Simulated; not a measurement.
# Charge state −2 of Ag_Si in SiO2 (P3_121), part 2 of 2

One charge state (−2) of a substitutional impurity in SiO2 (P3_121), run in a cell of 72 host atoms with 1 Si taken out and 1 Ag put in.

Plane-wave PAW DFT, r2SCAN; relaxation and single points of a defect supercell at fixed charge in a uniform background.

So far: The structure; Relaxation, r2SCAN.

**2. Relaxation, r2SCAN (continued)**

Level of this step: plane-wave PAW DFT, r2SCAN; relaxation of all atoms of a defect supercell at fixed charge in a uniform background; PAW set soft_1.

Step by step:

| step | energy less that of the first step (eV) | largest force component (eV/Å) |
| --- | --- | --- |
| 1 | 0.0000 | 23.1512 |
| 2 | -12.5738 | 9.1344 |
| 3 | -17.7465 | 2.1818 |
| 4 | -19.4766 | 0.9536 |
| 5 | -20.1003 | 0.6185 |
| 6 | -20.4416 | 0.5598 |
| 7 | -20.5909 | 0.5273 |
| 8 | -20.6890 | 0.3320 |
| 9 | -20.7693 | 0.1516 |
| 10 | -20.7723 | 0.0774 |
| 11 | -20.7746 | 0.0154 |
| 12 | -20.7746 | 0.0154 |

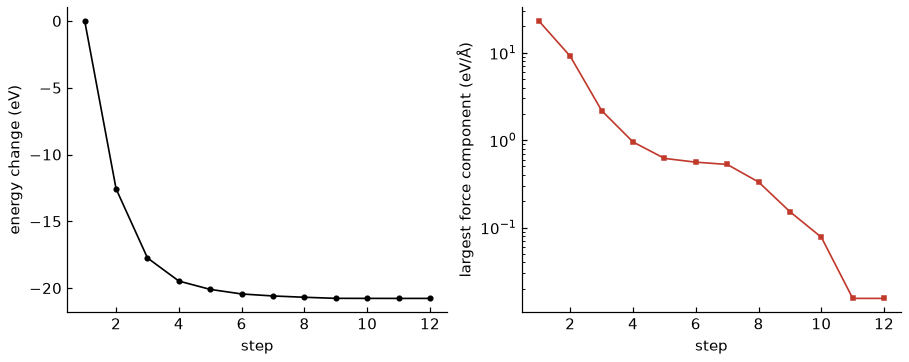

Energy and largest force along the relaxation.

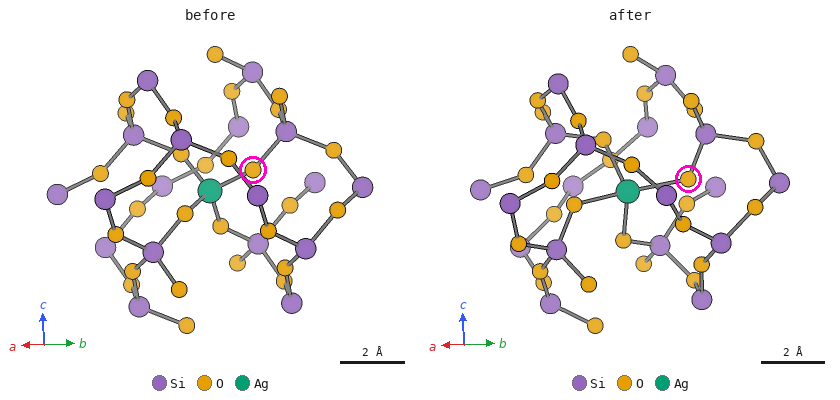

Before and after: the atoms that start within 5 Å of the centre. O14, which moves most, is ringed if it is among them.

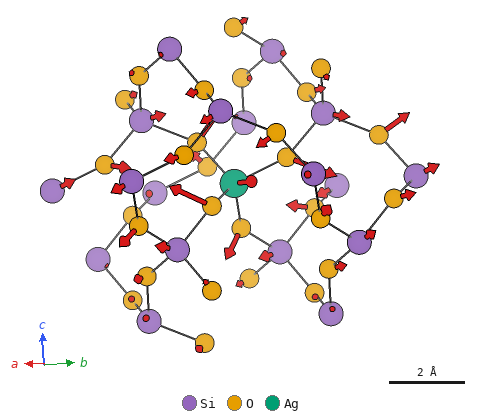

Displacements in the relaxation from the typed sites near the centre, exaggerated, the mean shift taken out; the longest in the cell stands for 0.86 Å.

The atoms that moved most (Å, from the sites as typed, ahead of the random displacement, the mean shift of all atoms taken out):

| atom | dx | dy | dz | length |
| --- | --- | --- | --- | --- |
| O14 | -0.620 | 0.513 | -0.316 | 0.864 |
| O9 | 0.751 | -0.279 | 0.316 | 0.861 |
| Ag10 | 0.348 | 0.606 | 0.000 | 0.698 |
| O16 | -0.229 | 0.273 | 0.465 | 0.586 |
| O4 | 0.349 | -0.060 | -0.466 | 0.585 |
| O34 | -0.263 | 0.375 | 0.307 | 0.551 |
| O40 | 0.454 | -0.040 | -0.305 | 0.549 |
| O32 | -0.378 | 0.179 | -0.057 | 0.422 |

The largest force component ends at 0.0154 eV/Å, within the tolerance of 0.02 eV/Å. The energy fell by 20.77 eV, counted from the randomly displaced start.

Neighbours of Ag10 at the end:

| atom | distance (Å) |
| --- | --- |
| O14 | 2.000 |
| O9 | 2.000 |
| O16 | 2.242 |
| O4 | 2.242 |
| Si30 | 3.141 |
| Si38 | 3.142 |
| Si12 | 3.301 |
| Si2 | 3.301 |

**3. Single point on the relaxed structure**

The relaxed structure is kept and the sampling changed to a 2×2×2 shifted mesh. This run also reports how far each state near the gap is spread, and the spin density at the nuclei.

The sampling is now a 2×2×2 shifted mesh.

File qm2_M1.point/input.yaml:

```yaml
crystal:
  checkpoint: "../qm2_M1.relax.run"
  host: checkpoint
total_charge: -2
basis:
  ecutwfc: 500
  xc_grid: 2
hamiltonian:
  xc: r2scan
  pseudopotentials: { kind: paw, paw: { folder: soft_1 } }
kpoints:
  mp_grid: { grid: [2, 2, 2], shift: [0.5, 0.5, 0.5] }
magnetization:
  spin_polarized: true
  initial_magnetization: 1
  spin_locking: { lock_magnetization: hard }
scf:
  occupations: { method: fermi_dirac, width: 0.01 }
  max_iter: 100
output:
  forces: true
  eigenvalues: true
  charged_corrections:
    epsilon: [2.49, 2.49, 2.52]
    static_epsilon: [4.64, 4.64, 4.86]
    defect_position: [0.265514, 0.265514, 0.5]
  eigenstates: { localisation: true }
  populations: true
  efg: {}
checkpoint:
  read: "../qm2_M1.relax.run"
  write: "../qm2_M1.point.run"
  compress: false
  write_wavefunctions: false
  write_every: 100000
```

The run is started by

```
$ dft run input.yaml --threads 4 --pin off --max-ram 15073MiB --backend cpu --events-out ev --progress --plain --runs-dir out
```

Numbers of over 12 decimals in the logs are rounded to 6 here.

What it wrote:

```text
[...]
crystal.checkpoint: the structure is that of <dir>, a `relax` run, at its step 12: its result, under r2scan at a charge of -2 e; 72 atoms read, 0 with a starting moment; crystal.structure_sha256 for this input is
Ag: output.efg is read without spin–orbit coupling, which moves field gradients at and beside such atoms by some per cent and up to a factor of two; PAW files take it under magnetization.noncollinear and magnetization.spin_orbit
[...]
Crystal: 72 atoms, lattice volume = 908.797 Å³
Basis set: ecut = 500 eV, 23025 PW (Γ), exchange–correlation on 144×144×160 points (8 copies of the dense FFT grid, shifted against one another)
Bands: 273, of which v1, the nominal top of the filled ones, is band 201 counted from 1 (200 counted from 0)
Symmetry: 1 space group operations
[...]
k-points: 4 of 8 (time reversal used)
[...]
Stability of the state it starts from, as read at its close in the collinear treatment: not read, because the mixer in use, unlike msr1, does not test its closes by its own steps (another_mixer); its run was given moments
Starting moments: Σ|m| = 1 μB on 72 of 72 sites; this step starts from the density that it was given
[...]
SCF iter   5: F=-49666.073812 eV  HF=-49666.073812 eV  |F-HF|=2.18e-8  |Δ(HF+E_count)|=   2.88e-8  Δρ=1.56e-6 (↑1.56e-6 ↓1.53e-6)  dr2=7.34e-8  dr2_τ=8.75e-10  dr2_m=5.35e-10  M=1.000 μB ∫|m|=1.101 μB  ethr=2.49e-11  ⟨swp⟩=7.5  Hψ=8223  notcnv=0
SCF 1 converged in 5 iterations: F = -49666.073812 eV  dr2 = 7.34e-8
[...]
this state was not tested for a lower state beside it, because the mixer in use, unlike msr1, does not test its closes by its own steps (another_mixer; see scf.mixing.algorithm and scf.lower_state_search)
SCF converged after 5 iterations
Magnetization: 1.0000 μB (201.0000 up, 200.0000 down)
Absolute magnetization: 1.0990 μB (∫|ρ↑−ρ↓|, with the PAW one-centre terms)
[...]
Per-site moments (μB) at R_I (Å): [(-5.329528219396249e-7, 0.663515), (0.000578025, 0.644075), (-2.723633972135029e-5, 0.662747), [... 69 left out ...]
Free energy (F): -49666.073812 eV
[...]
Internal energy: -49666.073812 eV  (E = F + TS)
E sigma→0 (E₀):  -49666.073812 eV
Fermi energy:    5.220747 (↑ 6.896343, ↓ 5.153150) eV
[...]
--- Forces (eV/Å), atoms counted from 1 ---
  atom   1  Si    -0.00241118    -0.00341252     0.00285995
  atom   2  Si     0.00865606    -0.00407791     0.01137281
  [... 1 atom left out ...]
  atom   4  O      0.00283483    -0.00126956     0.00521258
  [... 4 atoms left out ...]
  atom   9  O     -0.00082171     0.00255815     0.00223749
  atom  10  Ag    -0.00206788    -0.00600614    -0.00351872
  [... 1 atom left out ...]
  atom  12  Si    -0.01318486     0.00538564    -0.00318457
  [... 1 atom left out ...]
  atom  14  O      0.00172841     0.00259182    -0.00262159
  [... 1 atom left out ...]
  atom  16  O      0.00066824    -0.00103035    -0.00332614
  [... 15 atoms left out ...]
  atom  32  O      0.00760530     0.00070170     0.00350168
  [... 5 atoms left out ...]
  atom  38  Si     0.00142816    -0.00220861    -0.00122245
  [... 6 atoms left out ...]
  atom  45  O     -0.00477855     0.00802622     0.00034305
  [... 27 atoms left out ...]
  max |Σ_I F_I| component: 8.29e-4 eV/Å
--- PAW observables at the nuclei: V_zz in 10²¹ V/m², potentials from the cell's mean, atoms counted from 1 ---
  [... 2 lines on atoms farther from the defect left out ...]
  atom   2  Si V_zz =    -5.200823   η = 0.1462   by run symmetry: allowed
            electrostatic potential = -1355.441757 V   contact ρ = 12846.304222 e/Å³   contact ρ_s (e/Å³): all electrons +0.001853, valence +0.001976
  [... 2 lines on atoms farther from the defect left out ...]
  atom   4  O  V_zz =    -4.909574   η = 0.9396   by run symmetry: allowed
[...]
atom   9  O  V_zz =    +5.888856   η = 0.9535   by run symmetry: allowed
[...]
atom  10  Ag V_zz =    +4.859308   η = 0.2315   by run symmetry: allowed
[...]
atom  12  Si V_zz =    -5.204599   η = 0.1475   by run symmetry: allowed
[...]
atom  14  O  V_zz =    +5.888348   η = 0.9543   by run symmetry: allowed
[...]
atom  16  O  V_zz =    -4.910622   η = 0.9370   by run symmetry: allowed
[...]
atom  32  O  V_zz =    +9.356844   η = 0.0560   by run symmetry: allowed
[...]
atom  38  Si V_zz =    -3.878250   η = 0.4714   by run symmetry: allowed
[...]
atom  45  O  V_zz =    +9.365161   η = 0.0542   by run symmetry: allowed
[...]
F Makov-Payne    = n/a  (the rows are of the electrons' constant alone; dft place-levels tells what screens the charge)
[...]
--- Band table (eV; the first three rows and the last of 8) ---
[...]
[... further k-points left out ...]
--- Löwdin populations: 72 sites ---
  site symbol       q [e]    m [muB]
     0     Si      2.2106    -0.0001
     1     Si      2.2863    -0.0010
  [... 1 atom left out ...]
     3      O      6.8972     0.1034
  [... 4 atoms left out ...]
     8      O      6.8616     0.1332
     9     Ag     17.8615     0.4872
  [... 1 atom left out ...]
    11     Si      2.2864    -0.0010
  [... 1 atom left out ...]
    13      O      6.8615     0.1331
  [... 1 atom left out ...]
    15      O      6.8972     0.1032
  [... 15 atoms left out ...]
    31      O      6.7939    -0.0004
  [... 5 atoms left out ...]
    37     Si      2.2704    -0.0004
  [... 6 atoms left out ...]
    44      O      6.7940    -0.0004
  [... 27 atoms left out ...]
  spilling = 0.013162 (of n_electrons = 401.000000)
```

Wall time 4.6 min (4 threads of Intel Xeon Platinum 8259CL at 2.50GHz (Skylake/Cascade Lake), shared host); peak memory 6.3 GiB.

Under r2SCAN at a 2×2×2 shifted mesh the largest force component on this structure is 0.02 eV/Å.

From eigenstates.tsv, first k-point; energies on the run's zero. The participation number counts the atoms that a state is spread over, of 72; bands count from 0.

| spin | band | energy (eV) | occupation | participation | largest share on | share |
| --- | --- | --- | --- | --- | --- | --- |
| down | 194 | 2.965 | 1.00 | 5.2 | O9 | 0.30 |
| down | 195 | 3.370 | 1.00 | 4.0 | Ag10 | 0.44 |
| down | 196 | 3.673 | 1.00 | 3.1 | O16 | 0.40 |
| down | 197 | 3.918 | 1.00 | 4.2 | O4 | 0.30 |
| down | 198 | 3.993 | 1.00 | 4.0 | Ag10 | 0.38 |
| down | 199 | 4.586 | 1.00 | 3.7 | Ag10 | 0.38 |
| down | 200 | 5.720 | 0.00 | 3.3 | Ag10 | 0.51 |
| down | 201 | 9.490 | 0.00 | 62.4 | O70 | 0.03 |
| down | 202 | 10.210 | 0.00 | 50.2 | O7 | 0.04 |
| down | 203 | 10.284 | 0.00 | 54.7 | O25 | 0.03 |
| down | 204 | 10.410 | 0.00 | 53.5 | O61 | 0.04 |
| up | 195 | 3.250 | 1.00 | 4.0 | Ag10 | 0.42 |
| up | 196 | 3.562 | 1.00 | 3.4 | O16 | 0.38 |
| up | 197 | 3.751 | 1.00 | 4.2 | O4 | 0.32 |
| up | 198 | 3.873 | 1.00 | 4.1 | Ag10 | 0.37 |
| up | 199 | 4.218 | 1.00 | 3.9 | Ag10 | 0.33 |
| up | 200 | 4.725 | 1.00 | 4.4 | Ag10 | 0.41 |
| up | 201 | 9.465 | 0.00 | 61.3 | Ag10 | 0.03 |
| up | 202 | 10.163 | 0.00 | 46.7 | Ag10 | 0.06 |
| up | 203 | 10.280 | 0.00 | 54.8 | O25 | 0.03 |
| up | 204 | 10.384 | 0.00 | 53.5 | O61 | 0.04 |
| up | 205 | 10.886 | 0.00 | 50.1 | Ag10 | 0.07 |

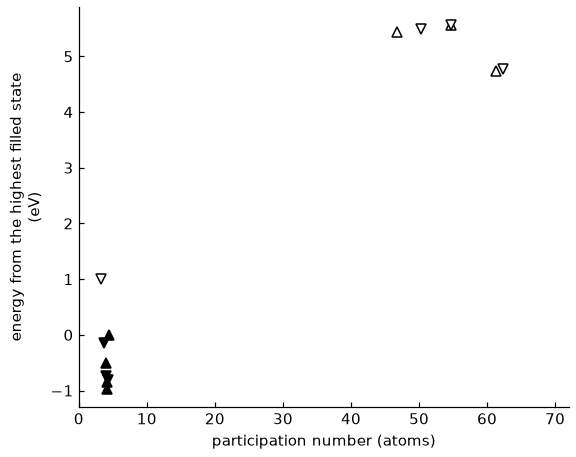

States next to the filling edge at the first k-point: energy against spread. Filled marks are occupied, open marks empty; triangles up and down are the spins.

Under r2SCAN at the first k-point of a 2×2×2 shifted mesh, the highest filled state is spin up, spread over 4 of 72 atoms, and the lowest empty one, 1.00 eV above it, is spin down, spread over 3 of 72 atoms.

Valence electrons by atom (Löwdin), nearest atoms first, with the excess over far atoms of the same element, which can also hold differences between inequivalent host sites (the log counts sites from 0):

| atom | distance from the centre (Å) | electrons | excess |
| --- | --- | --- | --- |
| Ag10 | 0.70 | 17.861 | - |
| O4 | 1.84 | 6.897 | 0.097 |
| O16 | 1.85 | 6.897 | 0.097 |
| O9 | 2.24 | 6.862 | 0.061 |
| O14 | 2.24 | 6.861 | 0.061 |
| Si2 | 2.90 | 2.286 | 0.072 |
| Si12 | 2.91 | 2.286 | 0.072 |
| O32 | 3.17 | 6.794 | -0.007 |

The largest moments in the atoms' spheres: Ag10 0.43, O9 0.09, O14 0.09, O4 0.07, O16 0.07, O40 0.01 μB.

Contact couplings A = (2/3) μ0 ge μB gN μN ρs / (2S h), for each element's most abundant magnetic isotope:

| atom | isotope | distance from the centre (Å) | contact spin density (e/Å³) | A (MHz) |
| --- | --- | --- | --- | --- |
| Ag10 | 107Ag | 0.70 | 2.45 | -66.1 |
| O4 | 17O | 1.84 | 0.390 | -35.0 |
| O16 | 17O | 1.85 | 0.389 | -34.9 |
| O9 | 17O | 2.24 | 0.367 | -32.9 |
| O14 | 17O | 2.24 | 0.367 | -32.9 |
| Si30 | 29Si | 3.30 | -0.0455 | 6.0 |
| Si38 | 29Si | 3.29 | -0.0454 | 6.0 |
| O44 | 17O | 4.18 | 0.0442 | -4.0 |
| O33 | 17O | 4.19 | 0.0441 | -4.0 |
| O40 | 17O | 4.65 | 0.0198 | -1.8 |

From the caveats of place-levels on the r2SCAN run of this state at a 2×2×2 shifted mesh, each cut to its opening words:

- charge −2 (1 μB): it parts from the run that its charge is read beside by 2 carriers, of which the mean alone is read, by its potential at epsilon [2.49, 2.49, 2.52], taken for [...]
- charge −2 (1 μB): its alignment with the host at atomic sites is doubtful: the mean over the far sites moves by -0.1309 eV from their farther parts to their nearer, more than [...]
- charge −2 (1 μB): flagged: stability check not made

**4. Summary of results**

```yaml
charge: −2
total_moment: 1.00 μB, locked in the input
energy_gained_in_the_first_finished_relaxation_of_this_state_as_set_up: 20.77 eV, from the randomly displaced start
largest_displacement_from_the_ideal_sites: 0.86 Å
neighbours_of_ag10: O 2.00, O 2.00, O 2.24, O 2.24, Si 3.14, Si 3.14 Å
correction_by_place_levels_image_charge_and_alignment_r2scan: 1.18 eV
move_of_ag10_off_its_site: 0.70 Å
highest_filled_state_at_the_first_k_point: spin up, spread over 4 of 72 atoms
lowest_empty_state_at_the_first_k_point: 1.00 eV above it, spin down, spread over 3 of 72 atoms
largest_moment_in_an_atom_s_sphere: 0.43 μB on Ag10
largest_contact_hyperfine_coupling: -66 MHz (107Ag, Ag10)
```

At charge −2 the cell relaxes by 20.77 eV from its start (a figure that depends in part on that start) in its first finished relaxation; after the last one (r2SCAN) atoms stand up to 0.86 Å from the ideal sites; at the first k-point the highest filled state is spread over 4 of 72 atoms and the lowest empty one lies 1.00 eV above it. place-levels (r2SCAN) holds charge −2 at 1 μB, and puts (−1/−2) at 3.62 eV above the valence top, with a gap of 6.60 eV. The energy fell by 20.775 eV from the randomly displaced start; against the sites as typed, O14 ends farthest off, by 0.86 Å, once the mean shift is taken out. Ag10 ends 0.70 Å from where it was put, so the defect's name tells the start alone. Atoms in the farther half of the cell moved by 0.11 Å (median): the host may distort by itself, the coarse k-points may move its atoms, or the cell is too small for the defect's strain, so these moves and energies may not be those of an isolated defect. Against a neutral run at the same places, place-levels reads the difference in charge as narrow (1.80 Å where it is widest against the cell, wide from 1.88 Å); the carrier so read can be that of either run. Keep in mind: r2SCAN makes the gap too small and tends to spread out bound carriers; spin–orbit coupling, which can matter with heavy atoms, is left out.

[Logs are printed without paths, hosts, clocks, repeated set-up lines and the standing remarks that a program may print on its own settings, such as how far it seeks lower states.]

[Hosts, paths, dates, database ids (printed as entryN), source tags and the programs' standing remarks are cut or masked in the printed files.]

[A defect's name tells the site on which it was built; relaxed atoms can leave that site.]

[For some hosts the program warned that the k-mesh of the response run may be too coarse for force constants and the static dielectric constant; such warnings are not shown here.]
